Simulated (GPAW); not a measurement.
# Electron bands of BeS

BeS (space group F4̄3m, No. 216); a = 4.850 Å. These bands were taken from a PBEsol calculation by GPAW (a plane-wave cutoff of 420 eV and 10 × 10 × 10 k-points). Zero is the top of the valence band.

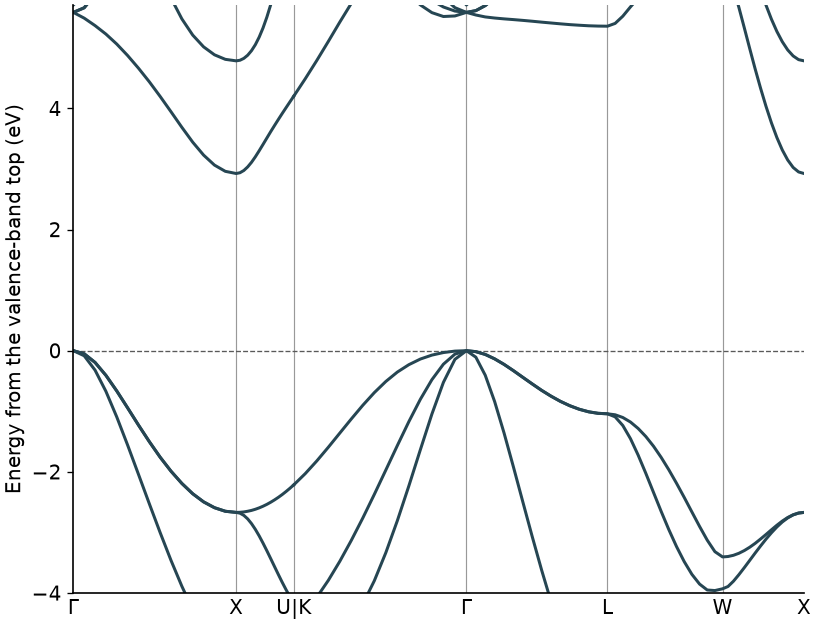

Along this path the valence-band top lies at Γ and the conduction-band bottom at X. The gap between them is 2.92 eV and indirect; the smallest vertical gap is 5.53 eV, between Γ and K (about 7 % of the way from Γ). PBEsol as a rule gives too small a gap, so the measured one is probably larger.

```
point  highest filled (eV)  lowest empty (eV)  difference (eV)
    Γ                 0.00               5.58             5.58
    X                −2.67               2.92             5.59
    U                −2.22               4.20             6.42
    K                −2.22               4.20             6.42
    L                −1.04               5.36             6.40
    W                −3.40               6.31             9.71
```

Some of these levels lie outside the frame of the plot.

The run (GPAW, SCF and bands, PBEsol, BeS, 2 atoms, k-mesh 10×10×10, cutoff 420 eV, dense mesh 14×14×14) took 17 s on 4 MPI ranks of AMD EPYC 7B13 (Zen 3), shared host.
